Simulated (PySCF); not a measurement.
# Run report: FrH, geometry relaxation (part 1 of 2)

The run: geometry relaxation of FrH. Method and program: RKS-wb97x/crenbl, optimize (PySCF 2.14.0).

Figures and captions count atoms from 1; the log counts them from 0 in places.

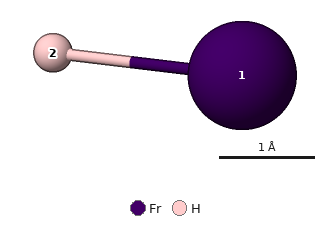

**Figure 1.** The starting structure (ball-and-stick view, seen at a tilt; atoms are numbered from 1 in the order of the input). Sticks mark near contacts. Bond lengths as drawn: Fr–H 2.27 Å.

Input file:
```python
from pyscf import gto, dft
from pyscf.geomopt.geometric_solver import optimize

mol = gto.M(
    atom='Fr 0 0 0; H 0 0 2.272',
    basis='crenbl',
    ecp={'Fr': 'crenbl'},
    charge=0,
    spin=0,
    verbose=4,
)
mf = dft.RKS(mol, xc='wb97x')
mf = mf.newton()
mf.kernel()
g = mf.nuc_grad_method()
g.grid_response = True
mol_eq = optimize(g.as_scanner(), maxsteps=30)
print('optimised geometry (angstrom)')
print(mol_eq.tostring('raw'))
print('orbital energies (hartree):', mf.mo_energy[..., max(0, mol.nelec[1]-3):mol.nelec[0]+3].round(4))
```

Run as:
```bash
OMP_NUM_THREADS=1 python input.py
```

Log:
```
PySCF version 2.14.0

[INPUT] verbose = 4
[INPUT] num. atoms = 2
[INPUT] num. electrons = 10
[INPUT] charge = 0
[INPUT] spin (= nelec alpha-beta = 2S) = 0
[INPUT] symmetry False subgroup None
[INPUT] Mole.unit = angstrom
[INPUT] Symbol           X                Y                Z      unit          X                Y                Z       unit  Magmom
[INPUT]  1 Fr     0.000000000000   0.000000000000   0.000000000000 AA    0.000000000000   0.000000000000   0.000000000000 Bohr   0.0
[INPUT]  2 H      0.000000000000   0.000000000000   2.272000000000 AA    0.000000000000   0.000000000000   4.293457755012 Bohr   0.0

nuclear repulsion = 2.09621254325704
number of shells = 18
number of NR pGTOs = 44
number of NR cGTOs = 44
basis = crenbl
ecp = {'Fr': 'crenbl'}

******** <class 'pyscf.soscf.newton_ah.SecondOrderRKS'> ********
method = SecondOrderRKS
initial guess = minao
damping factor = 0
level_shift factor = 0
DIIS = <class 'pyscf.scf.diis.CDIIS'>
diis_start_cycle = 1
diis_space = 8
diis_damp = 0
SCF conv_tol = 1e-09
SCF conv_tol_grad = None
SCF max_cycles = 50
direct_scf = True
direct_scf_tol = 1e-13
XC library pyscf.dft.libxc version 7.0.0
    S. Lehtola, C. Steigemann, M. J.T. Oliveira, and M. A.L. Marques.,  SoftwareX 7, 1–5 (2018)
XC functionals = wb97x
    J.-D. Chai and M. Head-Gordon.,  J. Chem. Phys. 128, 084106 (2008)
radial grids:
    Treutler-Ahlrichs [JCP 102, 346 (1995); DOI:10.1063/1.469408] (M4) radial grids

becke partition: Becke, JCP 88, 2547 (1988); DOI:10.1063/1.454033
pruning grids: <function nwchem_prune>
grids dens level: 3
symmetrized grids: False
atomic radii adjust function: <function treutler_atomic_radii_adjust>
small_rho_cutoff = 0
******** <class 'pyscf.dft.rks.RKS'> Newton solver flags ********
SCF tol = 1e-09
conv_tol_grad = None
max. SCF cycles = 50
direct_scf = True
direct_scf_tol = 1e-13
max_cycle_inner = 12
max_stepsize = 0.05
ah_start_tol = 1e+09
ah_level_shift = 0
ah_conv_tol = 1e-12
ah_lindep = 1e-14
ah_start_cycle = 1
ah_max_cycle = 40
ah_grad_trust_region = 2.5
kf_interval = 4
kf_trust_region = 5
canonicalization = True
Set conv_tol_grad to 3.16228e-05
Initial guess from minao.
tot grids = 36048
  HOMO = -0.33426342590657  LUMO = -0.1302762143955  gap/eV = 5.55077
Initial guess E= -19.7223952262445  |g|= 0.456169
macro= 0  E= -19.7644955227723  delta_E= -0.0421003  |g|= 0.0284716  3 KF 10 JK
macro= 1  E= -19.7649849645706  delta_E= -0.000489442  |g|= 0.00117546  3 KF 10 JK
macro= 2  E= -19.7649849816489  delta_E= -1.70783e-08  |g|= 0.000128736  1 KF 5 JK
macro= 3  E= -19.7649849816489  delta_E= -1.06581e-14  |g|= 5.32191e-06  1 KF 2 JK
Canonicalize SCF orbitals
macro X = 4  E=-19.7649849816489  |g|= 5.32191e-06  total 9 KF 32 JK
converged SCF energy = -19.7649849816489
Create scanner for <class 'pyscf.grad.rks.Gradients'>
Create scanner for <class 'pyscf.soscf.newton_ah.SecondOrderRKS'>
input.py

Current date and time:

#|     Arguments passed to driver run_optimizer():      |#
customengine              <pyscf.geomopt.geometric_solver.PySCFEngine object>
logIni                    [file]
maxiter                   30
----------------------------------------------------------
Custom engine selected.
Bonds will be generated from interatomic distances less than 1.20 times sum of covalent radii
6 internal coordinates being used (instead of 6 Cartesians)
Internal coordinate system (atoms numbered from 1):
Distance 1-2
Translation-X 1-2
Translation-Y 1-2
Translation-Z 1-2
Rotation-A 1-2
Rotation-B 1-2
Rotation-C 1-2
<class 'geometric.internal.Distance'> : 1
<class 'geometric.internal.TranslationX'> : 1
<class 'geometric.internal.TranslationY'> : 1
<class 'geometric.internal.TranslationZ'> : 1
<class 'geometric.internal.RotationA'> : 1
<class 'geometric.internal.RotationB'> : 1
<class 'geometric.internal.RotationC'> : 1
> ===== Optimization Info: ====
> Job type: Energy minimization
> Maximum number of optimization cycles: 30
> Initial / maximum trust radius (Angstrom): 0.100 / 0.300
> Convergence Criteria:
> Will converge when all 5 criteria are reached:
>  |Delta-E| < 1.00e-06
>  RMS-Grad  < 3.00e-04
>  Max-Grad  < 4.50e-04
>  RMS-Disp  < 1.20e-03
>  Max-Disp  < 1.80e-03
> === End Optimization Info ===

Geometry optimization cycle 1
Cartesian coordinates (Angstrom)
 Atom        New coordinates             dX        dY        dZ
  Fr   0.000000   0.000000   0.000000    0.000000  0.000000  0.000000
   H   0.000000   0.000000   2.272000    0.000000  0.000000  0.000000

WARN: Mole.unit (angstrom) is changed to Bohr

New geometry
   1 Fr     0.000000000000   0.000000000000   0.000000000000 AA    0.000000000000   0.000000000000   0.000000000000 Bohr
   2 H      0.000000000000   0.000000000000   2.272000000000 AA    0.000000000000   0.000000000000   4.293457755012 Bohr

******** <class 'pyscf.scf.hf.SecondOrderRKS_Scanner'> ********
method = SecondOrderRKS_Scanner
initial guess = minao
damping factor = 0
level_shift factor = 0
DIIS = <class 'pyscf.scf.diis.CDIIS'>
diis_start_cycle = 1
diis_space = 8
diis_damp = 0
SCF conv_tol = 1e-09
SCF conv_tol_grad = None
SCF max_cycles = 50
direct_scf = True
direct_scf_tol = 1e-13
XC library pyscf.dft.libxc version 7.0.0
    S. Lehtola, C. Steigemann, M. J.T. Oliveira, and M. A.L. Marques.,  SoftwareX 7, 1–5 (2018)
XC functionals = wb97x
    J.-D. Chai and M. Head-Gordon.,  J. Chem. Phys. 128, 084106 (2008)
radial grids:
    Treutler-Ahlrichs [JCP 102, 346 (1995); DOI:10.1063/1.469408] (M4) radial grids

becke partition: Becke, JCP 88, 2547 (1988); DOI:10.1063/1.454033
pruning grids: <function nwchem_prune>
grids dens level: 3
symmetrized grids: False
atomic radii adjust function: <function treutler_atomic_radii_adjust>
small_rho_cutoff = 0
******** <class 'pyscf.dft.rks.RKS'> Newton solver flags ********
SCF tol = 1e-09
conv_tol_grad = None
max. SCF cycles = 50
direct_scf = True
direct_scf_tol = 1e-13
max_cycle_inner = 12
max_stepsize = 0.05
ah_start_tol = 1e+09
ah_level_shift = 0
ah_conv_tol = 1e-12
ah_lindep = 1e-14
ah_start_cycle = 1
ah_max_cycle = 40
ah_grad_trust_region = 2.5
kf_interval = 4
kf_trust_region = 5
canonicalization = True
Set conv_tol_grad to 3.16228e-05
tot grids = 36048
  HOMO = -0.225370479980501  LUMO = 0.0199558399369317  gap/eV = 6.67567
Initial guess E= -19.7649849816672  |g|= 1.24192e-06
macro= 0  E= -19.7649849816679  delta_E= -6.85674e-13  |g|= 1.24192e-06  1 KF 2 JK
Canonicalize SCF orbitals
macro X = 1  E=-19.7649849816679  |g|= 1.24192e-06  total 2 KF 4 JK
converged SCF energy = -19.7649849816679

******** <class 'pyscf.grad.rhf.Gradients_Scanner'> for <class 'pyscf.scf.hf.SecondOrderRKS_Scanner'> ********
unit = Eh/Bohr
grid_response = True
--------------- SecondOrderRKS_Scanner gradients ---------------
         x                y                z
0 Fr     0.0000000000    -0.0000000000     0.0297306755
1 H    -0.0000000000     0.0000000000    -0.0297306755
----------------------------------------------
cycle 1: E = -19.7649849817  dE = -19.765  norm(grad) = 0.0420455
Step    0 : Gradient = 2.973e-02/2.973e-02 (rms/max) Energy = -19.7649849817
Hessian Eigenvalues: 3.61484e-02 5.00000e-02 5.00000e-02 ... 5.00000e-02 5.00000e-02 5.00000e-02

Geometry optimization cycle 2
Cartesian coordinates (Angstrom)
 Atom        New coordinates             dX        dY        dZ
  Fr  -0.000000   0.000000  -0.100000   -0.000000  0.000000 -0.100000
   H   0.000000  -0.000000   2.372000    0.000000 -0.000000  0.100000
New geometry
   1 Fr    -0.000000000000   0.000000000000  -0.100000000003 AA   -0.000000000000   0.000000000000  -0.188972612463 Bohr
   2 H      0.000000000000  -0.000000000000   2.372000000003 AA    0.000000000000  -0.000000000000   4.482430367474 Bohr

******** <class 'pyscf.scf.hf.SecondOrderRKS_Scanner'> ********
method = SecondOrderRKS_Scanner
initial guess = minao
damping factor = 0
level_shift factor = 0
DIIS = <class 'pyscf.scf.diis.CDIIS'>
diis_start_cycle = 1
diis_space = 8
diis_damp = 0
SCF conv_tol = 1e-09
SCF conv_tol_grad = None
SCF max_cycles = 50
direct_scf = True
direct_scf_tol = 1e-13
XC library pyscf.dft.libxc version 7.0.0
    S. Lehtola, C. Steigemann, M. J.T. Oliveira, and M. A.L. Marques.,  SoftwareX 7, 1–5 (2018)
XC functionals = wb97x
    J.-D. Chai and M. Head-Gordon.,  J. Chem. Phys. 128, 084106 (2008)
radial grids:
    Treutler-Ahlrichs [JCP 102, 346 (1995); DOI:10.1063/1.469408] (M4) radial grids

becke partition: Becke, JCP 88, 2547 (1988); DOI:10.1063/1.454033
pruning grids: <function nwchem_prune>
grids dens level: 3
symmetrized grids: False
atomic radii adjust function: <function treutler_atomic_radii_adjust>
small_rho_cutoff = 0
******** <class 'pyscf.dft.rks.RKS'> Newton solver flags ********
SCF tol = 1e-09
conv_tol_grad = None
max. SCF cycles = 50
direct_scf = True
direct_scf_tol = 1e-13
max_cycle_inner = 12
max_stepsize = 0.05
ah_start_tol = 1e+09
ah_level_shift = 0
ah_conv_tol = 1e-12
ah_lindep = 1e-14
ah_start_cycle = 1
ah_max_cycle = 40
ah_grad_trust_region = 2.5
kf_interval = 4
kf_trust_region = 5
canonicalization = True
Set conv_tol_grad to 3.16228e-05
tot grids = 36048
  HOMO = -0.220942024159578  LUMO = 0.0203385212583678  gap/eV = 6.56558
Initial guess E= -19.7719005935321  |g|= 0.0110092
macro= 0  E= -19.7719977175845  delta_E= -9.71241e-05  |g|= 2.56589e-05  3 KF 10 JK
macro= 1  E= -19.7719977175846  delta_E= -3.90799e-14  |g|= 7.8254e-06  1 KF 2 JK
Canonicalize SCF orbitals
macro X = 2  E=-19.7719977175846  |g|= 7.8254e-06  total 5 KF 15 JK
converged SCF energy = -19.7719977175846

******** <class 'pyscf.grad.rhf.Gradients_Scanner'> for <class 'pyscf.scf.hf.SecondOrderRKS_Scanner'> ********
unit = Eh/Bohr
grid_response = True
--------------- SecondOrderRKS_Scanner gradients ---------------
         x                y                z
0 Fr     0.0000000000    -0.0000000000     0.0088938805
1 H    -0.0000000000     0.0000000000    -0.0088938805
----------------------------------------------
cycle 2: E = -19.7719977176  dE = -0.00701274  norm(grad) = 0.0125778
Step    1 : Displace = 1.000e-01/1.000e-01 (rms/max) Trust = 1.000e-01 (=) Grad = 8.894e-03/8.894e-03 (rms/max) E (change) = -19.7719977176 (-7.013e-03) Quality = 0.810
Hessian Eigenvalues: 5.00000e-02 5.00000e-02 5.00000e-02 ... 5.00000e-02 5.00000e-02 5.51318e-02

Geometry optimization cycle 3
Cartesian coordinates (Angstrom)
 Atom        New coordinates             dX        dY        dZ
  Fr  -0.000000   0.000000  -0.142684   -0.000000  0.000000 -0.042684
   H   0.000000  -0.000000   2.414684    0.000000 -0.000000  0.042684
New geometry
   1 Fr    -0.000000000000   0.000000000000  -0.142683534085 AA   -0.000000000000   0.000000000000  -0.269632801905 Bohr
   2 H      0.000000000000  -0.000000000000   2.414683534084 AA    0.000000000000  -0.000000000000   4.563090556916 Bohr

******** <class 'pyscf.scf.hf.SecondOrderRKS_Scanner'> ********
method = SecondOrderRKS_Scanner
initial guess = minao
damping factor = 0
level_shift factor = 0
DIIS = <class 'pyscf.scf.diis.CDIIS'>
diis_start_cycle = 1
diis_space = 8
diis_damp = 0
SCF conv_tol = 1e-09
SCF conv_tol_grad = None
SCF max_cycles = 50
direct_scf = True
direct_scf_tol = 1e-13
XC library pyscf.dft.libxc version 7.0.0
    S. Lehtola, C. Steigemann, M. J.T. Oliveira, and M. A.L. Marques.,  SoftwareX 7, 1–5 (2018)
XC functionals = wb97x
    J.-D. Chai and M. Head-Gordon.,  J. Chem. Phys. 128, 084106 (2008)
radial grids:
    Treutler-Ahlrichs [JCP 102, 346 (1995); DOI:10.1063/1.469408] (M4) radial grids
```

The PySCF run behind this (2 atoms in its input) needed 12 s on one thread of Intel Xeon Platinum 8488C. The host was shared with other jobs.
